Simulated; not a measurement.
## Molecular dynamics, with input and output: LaScSb (part 1 of 5)

LaScSb (disordered cell, 24 atoms in the cell), computed with DFT PBEsol, scalar-relativistic, plane waves, PAW, no spin polarisation.

The structure derives from a Materials Project entry. It belongs to a series of runs on one base structure; here: quench, thermostat set-point from 2040 to 300 K. Figures and captions count atoms from 1; the log counts them from 0 in places.

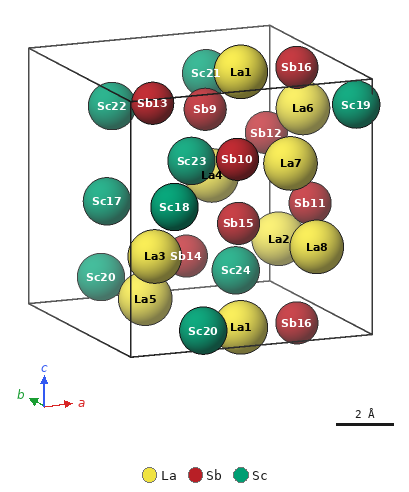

The structure as given in the input (spheres-only view of the cell of the calculation, seen slightly off an axis; atoms are numbered from 1 in the order of the input).

Input file:
```yaml
crystal:
  lattice:
    - [9.3192762375, 0.0, 0.0]
    - [0.0, 9.3192762375, 0.0]
    - [0.0, 0.0, 9.3192762375]
  atoms:
    - { symbol: La, position: [0.5478697031, 0.2176435022, 0.0224567118] }
    - { symbol: La, position: [0.9484462577, 0.7931215014, 0.2129133634] }
    - { symbol: La, position: [0.2250800087, 0.2977321922, 0.3117133578] }
    - { symbol: La, position: [0.6505912394, 0.7441070108, 0.4974445476] }
    - { symbol: La, position: [0.3265737661, 0.6301177882, 0.0678696965] }
    - { symbol: La, position: [0.9338358575, 0.5202876904, 0.7833990025] }
    - { symbol: La, position: [0.756513754, 0.223800678, 0.6441883242] }
    - { symbol: La, position: [0.829774294, 0.1398114192, 0.3287025303] }
    - { symbol: Sb, position: [0.5522511702, 0.5761711128, 0.8003159971] }
    - { symbol: Sb, position: [0.4643585639, 0.0529801686, 0.7221312946] }
    - { symbol: Sb, position: [0.9496534922, 0.4879186766, 0.4162844805] }
    - { symbol: Sb, position: [0.9359205937, 0.8835278312, 0.6106917829] }
    - { symbol: Sb, position: [0.2186685135, 0.3025428034, 0.9110546654] }
    - { symbol: Sb, position: [0.5917737827, 0.8535451525, 0.1641897299] }
    - { symbol: Sb, position: [0.6048934219, 0.3743305286, 0.3914546938] }
    - { symbol: Sb, position: [0.8209771646, 0.3134142026, 0.9956387486] }
    - { symbol: Sc, position: [0.1847652112, 0.6702490434, 0.453115404] }
    - { symbol: Sc, position: [0.2026719962, 0.0518410789, 0.5589735969] }
    - { symbol: Sc, position: [0.9615245735, 0.065278943, 0.8896770061] }
    - { symbol: Sc, position: [0.3071758379, 0.0169072315, 0.0731699597] }
    - { symbol: Sc, position: [0.6842481339, 0.8786749941, 0.8663184686] }
    - { symbol: Sc, position: [0.2532815023, 0.7824343306, 0.796350445] }
    - { symbol: Sc, position: [0.4020247324, 0.3551722164, 0.6580703314] }
    - { symbol: Sc, position: [0.6552427243, 0.5201333676, 0.1725979255] }
basis:
  ecutwfc: 420
kpoints:
  mp_grid: { grid: [1, 1, 1] }
hamiltonian:
  xc: pbesol
scf:
  occupations: { method: gaussian, width: 0.1 }
  convergence: { dr2_threshold: 1.0e-06 }
output:
  forces: true
  stress: true
  eigenvalues: true
md:
  timestep: 3.0
  n_steps: 240
  ensemble: nvt_langevin
  friction: 0.04
  temperature: 2040
  initial_velocities: maxwell_boltzmann
  seed: 326313
  temperature_schedule: [{ n_steps: 240, end_temperature: 300 }]
```

Hardware: 8 threads of Arm Neoverse V1, 24 GiB of memory available, shared host.

Launch command:
```bash
dft run input.yaml --threads 8 --pin off --max-ram 14336MiB --backend cpu --events-out ev --progress --plain --runs-dir out
```

The program's output:
```
Warning: md: disabling space-group detection — thermal motion breaks the input geometry's symmetry, so no spatial operation reduces the k-mesh or symmetrises the density; time reversal is kept, so that k and −k are solved as one point where they differ and the mesh holds both, and exact exchange and, on two spinor components, a DFT+U term hold to it where the run has them: on two components no moment then forms, and a state that bears one, which a typed moment (crystal.atoms[].spin; refused beside efield: under a hybrid functional) reaches, can lie lower, under hf by electronvolts; crystal.symmetry.detect: false (a key that needs symmetry detection or time reversal refuses this as the deck is read) with time_reversal: false beside it drops time reversal too
Warning: scf.convergence.dr2_threshold = 1e-6 eV is looser than this run's default, which is 1e-7 eV or tighter. The error in the forces grows as the threshold's square root, so leave the key out unless less accurate forces are enough
Warning: output.stress: scf.convergence.dr2_threshold = 1e-6 eV is looser than the 2.4e-9 eV advised for a printed stress (1e-10 eV for each atom of the cell: 24). What an SCF threshold leaves in a stress goes as its square root, and in the free energy as the threshold itself, and one threshold admits the most on a small cell: of the crystals measured, under no hybrid functional and no lock of the moments, on runs that ended without the residual-converged pass, on stresses that held no estimate of that error, the worst erred by over 100 MPa in a component at 1e-7 eV an atom and by under 5 at 1e-10. Set scf.convergence.dr2_threshold to 2.4e-9 eV or tighter. The threshold is an SCF's pass mark: one that does not reach it within its budget of iterations ends unconverged, or closes short of it on a stop that the run arms, and scf.convergence.dr2_threshold's page says what that costs each kind of run
Engine: dft, aarch64-unknown-linux-gnu
Pseudopotentials: kind: paw
Pseudopotential: La, paw, valence charge 11, recommended cutoff 420 eV (normal), La.paw
Pseudopotential: Sb, paw, valence charge 15, recommended cutoff 420 eV (normal), Sb.paw
Pseudopotential: Sc, paw, valence charge 11, recommended cutoff 420 eV (normal), Sc.paw
Functional definition: PBEsol
  exchange = pbesol_x
  correlation = pbesol_c
Crystal: 24 atoms, lattice volume = 809.369 Å³
Basis set: ecut = 420 eV, 15791 PW (Γ), exchange–correlation on 128×128×128 points (8 copies of the dense FFT grid, shifted against one another)
Bands: 178, of which v1, the nominal top of the filled ones, is band 148 counted from 1 (147 counted from 0)
Symmetry: 1 space group operations
k-points: 1
Non-local potential: La, projectors of the file, l = 0: 3, l = 1: 2, l = 2: 2, l = 3: 3
Non-local potential: Sb, projectors of the file, l = 0: 2, l = 1: 2, l = 2: 2, l = 3: 2
Non-local potential: Sc, projectors of the file, l = 0: 3, l = 1: 2, l = 2: 3, l = 3: 1
PAW form: soft (Blöchl's): semilocal exchange-correlation on the pseudo side does not see the compensation charge
PAW frozen core: La, regenerated for the run's functional, and the local potential with it (the file was generated under x = pbe(κ = 0.804, μ = 0.2195149727645171), c = pbe(β = 0.06672455060314922))
PAW frozen core: Sb, regenerated for the run's functional, and the local potential with it (the file was generated under x = pbe(κ = 0.804, μ = 0.2195149727645171), c = pbe(β = 0.06672455060314922))
PAW frozen core: Sc, regenerated for the run's functional, and the local potential with it (the file was generated under x = pbe(κ = 0.804, μ = 0.2195149727645171), c = pbe(β = 0.06672455060314922))
PAW one-centre angular grid: La, 590 points (default); XC on 64 Gauss nodes
PAW one-centre angular grid: Sb, 590 points (default); XC on 64 Gauss nodes
PAW one-centre angular grid: Sc, 590 points (default); XC on 64 Gauss nodes
Initial density: superposition of atomic densities (neutral atoms: chi_scale 0, normalization atom), corrected by the library's trained network
Initial wavefunctions: pseudopotential atomic-orbital guess
Functional: x = pbesol(κ = 0.804, μ = 0.12345679012345678), c = pbesol(β = 0.046)
SCF iter   1: F=—  HF=-117452.562460 eV  |F-HF|=—  |Δ(HF+E_count)|=         —  Δρ=8.37e-3  dr2=1.76e0  ethr=1.77e-3  ⟨swp⟩=8.0  Hψ=871  notcnv=0
preconditioner: auto → Kerker (q_TF=auto, 2.307 Å⁻¹)  [metal: Δε(μ)=0.095 eV  Ē_g=3.857 eV  σ=0.100 eV  W_gap=0.49  n_scr=170 (ndim 8)  ℏωp=12.2 eV  f_vac=0.003  D(μ)=31.17/eV (n_scr^D=250)]
SCF iter   2: F=—  HF=-117452.476024 eV  |F-HF|=—  |Δ(HF+E_count)|=   8.64e-2  Δρ=4.67e-3  dr2=4.98e-1  ethr=5.96e-4  ⟨swp⟩=3.0  Hψ=225  notcnv=0  defer=14
preconditioner: auto → Resta (q_TF=auto, 2.307 Å⁻¹)  ε∞=11.1  [insulator: Δε(μ)=0.097 eV  Ē_g=3.852 eV  σ=0.100 eV  W_gap=0.51  n_scr=170 (ndim 8)  ℏωp=12.2 eV  f_vac=0.003  D(μ)=32.32/eV (n_scr^D=250)  ε∞_Penn≈11.1]
SCF iter   3: F=—  HF=-117452.437510 eV  |F-HF|=—  |Δ(HF+E_count)|=   3.85e-2  Δρ=2.41e-3  dr2=2.56e-1  ethr=1.68e-4  ⟨swp⟩=3.0  Hψ=212  notcnv=0  defer=14
SCF iter   4: F=—  HF=-117452.425049 eV  |F-HF|=—  |Δ(HF+E_count)|=   1.25e-2  Δρ=8.83e-4  dr2=1.54e-2  ethr=8.64e-5  ⟨swp⟩=2.0  Hψ=190  notcnv=0  defer=14
SCF iter   5: F=—  HF=-117452.424138 eV  |F-HF|=—  |Δ(HF+E_count)|=   9.11e-4  Δρ=3.68e-4  dr2=3.45e-3  ethr=5.20e-6  ⟨swp⟩=2.0  Hψ=297  notcnv=0  defer=14
SCF iter   6: F=—  HF=-117452.423927 eV  |F-HF|=—  |Δ(HF+E_count)|=   2.11e-4  Δρ=1.56e-4  dr2=8.12e-4  ethr=1.16e-6  ⟨swp⟩=2.0  Hψ=180  notcnv=0  defer=14
SCF iter   7: F=—  HF=-117452.424598 eV  |F-HF|=—  |Δ(HF+E_count)|=   6.71e-4  Δρ=7.69e-5  dr2=1.94e-4  ethr=2.74e-7  ⟨swp⟩=2.0  Hψ=187  notcnv=0  defer=14
SCF iter   8: F=—  HF=-117452.424592 eV  |F-HF|=—  |Δ(HF+E_count)|=   6.00e-6  Δρ=2.89e-5  dr2=3.22e-5  ethr=6.56e-8  ⟨swp⟩=2.0  Hψ=304  notcnv=0  defer=14
SCF iter   9: F=—  HF=-117452.424591 eV  |F-HF|=—  |Δ(HF+E_count)|=   1.17e-6  Δρ=1.11e-5  dr2=3.24e-6  ethr=1.09e-8  ⟨swp⟩=2.0  Hψ=306  notcnv=0  defer=14
SCF iter  10: F=—  HF=-117452.424591 eV  |F-HF|=—  |Δ(HF+E_count)|=   7.00e-8  Δρ=5.38e-6  dr2=1.24e-6  ethr=3.38e-10  ⟨swp⟩=19.0  Hψ=1083  notcnv=0
SCF iter  11: F=-117452.424591 eV  HF=-117452.424591 eV  |F-HF|=5.42e-8  |Δ(HF+E_count)|=   3.00e-8  Δρ=1.83e-6  dr2=9.49e-8  ethr=3.38e-10  ⟨swp⟩=5.0  Hψ=525  notcnv=0
SCF 1 converged in 11 iterations: F = -117452.424591 eV  dr2 = 9.49e-8
  greatest PAW one-centre occupation: 0.998 electrons in one spin orbital (limit 2), on the Sc atom at site 16 (counted from 0), in its partial waves of l = 0
md step     0: t =     0.00 fs  T =  1955.0 K (target 2040.0 K)  F+E_penalty+E_count = -117452.42459050 eV  E_kin = 6.064879 eV  P_inst = -2.9789 GPa  (11 SCF iters)
Initial density: handed on by an earlier stage of this run
Initial wavefunctions: those handed on with the density
iter 1 solved again at ethr=8.13e-5 eV; its pass at ethr=3.10e-3 eV (dr2=2.41e-1 eV) is discarded
SCF iter   1: F=—  HF=-117452.356461 eV  |F-HF|=—  |Δ(HF+E_count)|=         —  Δρ=2.39e-3  dr2=2.52e-1  ethr=8.13e-5  ⟨swp⟩=2.0  Hψ=962  notcnv=0
preconditioner: auto → Kerker (q_TF=auto, 2.307 Å⁻¹)  [metal: Δε(μ)=0.072 eV  Ē_g=3.841 eV  σ=0.100 eV  W_gap=0.39  n_scr=170 (ndim 8)  ℏωp=12.2 eV  f_vac=0.003  D(μ)=37.23/eV (n_scr^D=340)]
SCF iter   2: F=—  HF=-117452.341638 eV  |F-HF|=—  |Δ(HF+E_count)|=   1.48e-2  Δρ=9.52e-4  dr2=2.93e-2  ethr=8.13e-5  ⟨swp⟩=2.0  Hψ=209  notcnv=0
SCF iter   3: F=—  HF=-117452.337876 eV  |F-HF|=—  |Δ(HF+E_count)|=   3.76e-3  Δρ=3.48e-4  dr2=3.38e-3  ethr=9.91e-6  ⟨swp⟩=2.0  Hψ=315  notcnv=0
SCF iter   4: F=—  HF=-117452.337285 eV  |F-HF|=—  |Δ(HF+E_count)|=   5.91e-4  Δρ=1.28e-4  dr2=5.44e-4  ethr=1.14e-6  ⟨swp⟩=2.0  Hψ=215  notcnv=0
SCF iter   5: F=—  HF=-117452.337958 eV  |F-HF|=—  |Δ(HF+E_count)|=   6.74e-4  Δρ=4.63e-5  dr2=6.78e-5  ethr=1.84e-7  ⟨swp⟩=2.0  Hψ=200  notcnv=0
SCF iter   6: F=—  HF=-117452.337959 eV  |F-HF|=—  |Δ(HF+E_count)|=   1.18e-7  Δρ=2.10e-5  dr2=1.01e-5  ethr=2.29e-8  ⟨swp⟩=2.0  Hψ=238  notcnv=0
SCF iter   7: F=—  HF=-117452.337958 eV  |F-HF|=—  |Δ(HF+E_count)|=   5.74e-7  Δρ=7.34e-6  dr2=1.62e-6  ethr=3.41e-9  ⟨swp⟩=2.0  Hψ=215  notcnv=0
SCF iter   8: F=-117452.337958 eV  HF=-117452.337958 eV  |F-HF|=2.49e-7  |Δ(HF+E_count)|=   5.13e-8  Δρ=3.03e-6  dr2=3.29e-7  ethr=3.38e-10  ⟨swp⟩=14.0  Hψ=984  notcnv=0
SCF 2 converged in 8 iterations: F = -117452.337958 eV  dr2 = 3.29e-7
[... from here on the iterations of each SCF are left out, up to the last one ...]
md step     1: t =     3.00 fs  T =  1730.8 K (target 2036.4 K)  F+E_penalty+E_count = -117452.33795767 eV  E_kin = 5.369460 eV  P_inst = -3.0117 GPa  (8 SCF iters)
[... from here on the SCF iterations and repeated set-up lines of each step are left out, up to the last step ...]
SCF 3 converged in 8 iterations: F = -117452.264108 eV  dr2 = 2.05e-7
md step     2: t =     6.00 fs  T =  1878.2 K (target 2029.1 K)  F+E_penalty+E_count = -117452.26410775 eV  E_kin = 5.826611 eV  P_inst = -2.9075 GPa  (8 SCF iters)
SCF 4 converged in 8 iterations: F = -117452.257254 eV  dr2 = 2.30e-7
md step     3: t =     9.00 fs  T =  1681.0 K (target 2021.9 K)  F+E_penalty+E_count = -117452.25725399 eV  E_kin = 5.214991 eV  P_inst = -2.9819 GPa  (8 SCF iters)
SCF 5 converged in 7 iterations: F = -117452.335965 eV  dr2 = 9.90e-7
md step     4: t =    12.00 fs  T =  1709.2 K (target 2014.6 K)  F+E_penalty+E_count = -117452.33596460 eV  E_kin = 5.302252 eV  P_inst = -3.0226 GPa  (7 SCF iters)
SCF 6 converged in 6 iterations: F = -117452.477902 eV  dr2 = 1.92e-7
md step     5: t =    15.00 fs  T =  1819.0 K (target 2007.4 K)  F+E_penalty+E_count = -117452.47790186 eV  E_kin = 5.642947 eV  P_inst = -3.0836 GPa  (6 SCF iters)
SCF 7 converged in 6 iterations: F = -117452.614788 eV  dr2 = 8.14e-7
md step     6: t =    18.00 fs  T =  2008.4 K (target 2000.1 K)  F+E_penalty+E_count = -117452.61478819 eV  E_kin = 6.230412 eV  P_inst = -3.1230 GPa  (6 SCF iters)
SCF 8 converged in 6 iterations: F = -117452.739184 eV  dr2 = 8.63e-7
md step     7: t =    21.00 fs  T =  2013.3 K (target 1992.9 K)  F+E_penalty+E_count = -117452.73918399 eV  E_kin = 6.245807 eV  P_inst = -3.2223 GPa  (6 SCF iters)
SCF 9 converged in 6 iterations: F = -117452.854758 eV  dr2 = 9.34e-7
md step     8: t =    24.00 fs  T =  2321.9 K (target 1985.6 K)  F+E_penalty+E_count = -117452.85475798 eV  E_kin = 7.202965 eV  P_inst = -3.1814 GPa  (6 SCF iters)
SCF 10 converged in 6 iterations: F = -117452.934307 eV  dr2 = 3.68e-7
md step     9: t =    27.00 fs  T =  2189.5 K (target 1978.4 K)  F+E_penalty+E_count = -117452.93430736 eV  E_kin = 6.792459 eV  P_inst = -3.2994 GPa  (6 SCF iters)
SCF 11 converged in 8 iterations: F = -117452.977467 eV  dr2 = 1.32e-7
md step    10: t =    30.00 fs  T =  2292.6 K (target 1971.1 K)  F+E_penalty+E_count = -117452.97746692 eV  E_kin = 7.112269 eV  P_inst = -3.2857 GPa  (8 SCF iters)
SCF 12 converged in 6 iterations: F = -117452.970990 eV  dr2 = 5.48e-7
md step    11: t =    33.00 fs  T =  2434.1 K (target 1963.9 K)  F+E_penalty+E_count = -117452.97098982 eV  E_kin = 7.551196 eV  P_inst = -3.2203 GPa  (6 SCF iters)
SCF 13 converged in 6 iterations: F = -117452.906918 eV  dr2 = 5.35e-7
md step    12: t =    36.00 fs  T =  2147.7 K (target 1956.6 K)  F+E_penalty+E_count = -117452.90691769 eV  E_kin = 6.662659 eV  P_inst = -3.2904 GPa  (6 SCF iters)
SCF 14 converged in 6 iterations: F = -117452.843300 eV  dr2 = 3.34e-7
md step    13: t =    39.00 fs  T =  1960.7 K (target 1949.4 K)  F+E_penalty+E_count = -117452.84330020 eV  E_kin = 6.082577 eV  P_inst = -3.3108 GPa  (6 SCF iters)
SCF 15 converged in 6 iterations: F = -117452.770700 eV  dr2 = 6.48e-7
md step    14: t =    42.00 fs  T =  2146.9 K (target 1942.1 K)  F+E_penalty+E_count = -117452.77069974 eV  E_kin = 6.660142 eV  P_inst = -3.1718 GPa  (6 SCF iters)
SCF 16 converged in 6 iterations: F = -117452.695441 eV  dr2 = 6.80e-7
md step    15: t =    45.00 fs  T =  2071.5 K (target 1934.9 K)  F+E_penalty+E_count = -117452.69544125 eV  E_kin = 6.426301 eV  P_inst = -3.1411 GPa  (6 SCF iters)
SCF 17 converged in 6 iterations: F = -117452.659905 eV  dr2 = 3.89e-7
md step    16: t =    48.00 fs  T =  2106.4 K (target 1927.6 K)  F+E_penalty+E_count = -117452.65990457 eV  E_kin = 6.534671 eV  P_inst = -3.0933 GPa  (6 SCF iters)
SCF 18 converged in 6 iterations: F = -117452.635793 eV  dr2 = 3.82e-7
md step    17: t =    51.00 fs  T =  1905.7 K (target 1920.4 K)  F+E_penalty+E_count = -117452.63579318 eV  E_kin = 5.911837 eV  P_inst = -3.1448 GPa  (6 SCF iters)
SCF 19 converged in 6 iterations: F = -117452.590591 eV  dr2 = 6.03e-7
md step    18: t =    54.00 fs  T =  1486.4 K (target 1913.1 K)  F+E_penalty+E_count = -117452.59059096 eV  E_kin = 4.611037 eV  P_inst = -3.2652 GPa  (6 SCF iters)
SCF 20 converged in 6 iterations: F = -117452.553146 eV  dr2 = 5.68e-7
md step    19: t =    57.00 fs  T =  1367.5 K (target 1905.9 K)  F+E_penalty+E_count = -117452.55314614 eV  E_kin = 4.242323 eV  P_inst = -3.2626 GPa  (6 SCF iters)
SCF 21 converged in 8 iterations: F = -117452.547051 eV  dr2 = 1.65e-7
md step    20: t =    60.00 fs  T =  1584.7 K (target 1898.6 K)  F+E_penalty+E_count = -117452.54705109 eV  E_kin = 4.916201 eV  P_inst = -3.1291 GPa  (8 SCF iters)
SCF 22 converged in 6 iterations: F = -117452.572371 eV  dr2 = 4.03e-7
md step    21: t =    63.00 fs  T =  1680.1 K (target 1891.4 K)  F+E_penalty+E_count = -117452.57237140 eV  E_kin = 5.212172 eV  P_inst = -3.0460 GPa  (6 SCF iters)
SCF 23 converged in 6 iterations: F = -117452.607000 eV  dr2 = 8.91e-7
md step    22: t =    66.00 fs  T =  1519.6 K (target 1884.1 K)  F+E_penalty+E_count = -117452.60699954 eV  E_kin = 4.714092 eV  P_inst = -3.0724 GPa  (6 SCF iters)
SCF 24 converged in 7 iterations: F = -117452.673691 eV  dr2 = 1.82e-7
md step    23: t =    69.00 fs  T =  1443.5 K (target 1876.9 K)  F+E_penalty+E_count = -117452.67369104 eV  E_kin = 4.478154 eV  P_inst = -3.0957 GPa  (7 SCF iters)
SCF 25 converged in 6 iterations: F = -117452.803001 eV  dr2 = 5.32e-7
md step    24: t =    72.00 fs  T =  1343.8 K (target 1869.6 K)  F+E_penalty+E_count = -117452.80300069 eV  E_kin = 4.168922 eV  P_inst = -3.1848 GPa  (6 SCF iters)
SCF 26 converged in 6 iterations: F = -117452.968461 eV  dr2 = 3.66e-7
md step    25: t =    75.00 fs  T =  1375.9 K (target 1862.4 K)  F+E_penalty+E_count = -117452.96846066 eV  E_kin = 4.268291 eV  P_inst = -3.2587 GPa  (6 SCF iters)
SCF 27 converged in 5 iterations: F = -117453.145812 eV  dr2 = 9.93e-7
md step    26: t =    78.00 fs  T =  1739.6 K (target 1855.1 K)  F+E_penalty+E_count = -117453.14581204 eV  E_kin = 5.396727 eV  P_inst = -3.2136 GPa  (5 SCF iters)
SCF 28 converged in 6 iterations: F = -117453.334373 eV  dr2 = 7.53e-7
md step    27: t =    81.00 fs  T =  2030.0 K (target 1847.9 K)  F+E_penalty+E_count = -117453.33437287 eV  E_kin = 6.297412 eV  P_inst = -3.2209 GPa  (6 SCF iters)
SCF 29 converged in 6 iterations: F = -117453.505438 eV  dr2 = 1.88e-7
md step    28: t =    84.00 fs  T =  1894.2 K (target 1840.6 K)  F+E_penalty+E_count = -117453.50543766 eV  E_kin = 5.876273 eV  P_inst = -3.3944 GPa  (6 SCF iters)
SCF 30 converged in 6 iterations: F = -117453.615387 eV  dr2 = 2.42e-7
md step    29: t =    87.00 fs  T =  1929.4 K (target 1833.4 K)  F+E_penalty+E_count = -117453.61538689 eV  E_kin = 5.985605 eV  P_inst = -3.4502 GPa  (6 SCF iters)
SCF 31 converged in 7 iterations: F = -117453.643628 eV  dr2 = 7.76e-7
md step    30: t =    90.00 fs  T =  2148.2 K (target 1826.1 K)  F+E_penalty+E_count = -117453.64362751 eV  E_kin = 6.664183 eV  P_inst = -3.3800 GPa  (7 SCF iters)
SCF 32 converged in 6 iterations: F = -117453.644574 eV  dr2 = 4.43e-7
md step    31: t =    93.00 fs  T =  2086.6 K (target 1818.9 K)  F+E_penalty+E_count = -117453.64457388 eV  E_kin = 6.473162 eV  P_inst = -3.4240 GPa  (6 SCF iters)
SCF 33 converged in 6 iterations: F = -117453.633143 eV  dr2 = 3.04e-7
```

Timing: the PBEsol dynamics run behind this (24 atoms in its input) took 11 min of wall time on 8 threads of Arm Neoverse V1. The machine was shared with other jobs. The program was a development build.
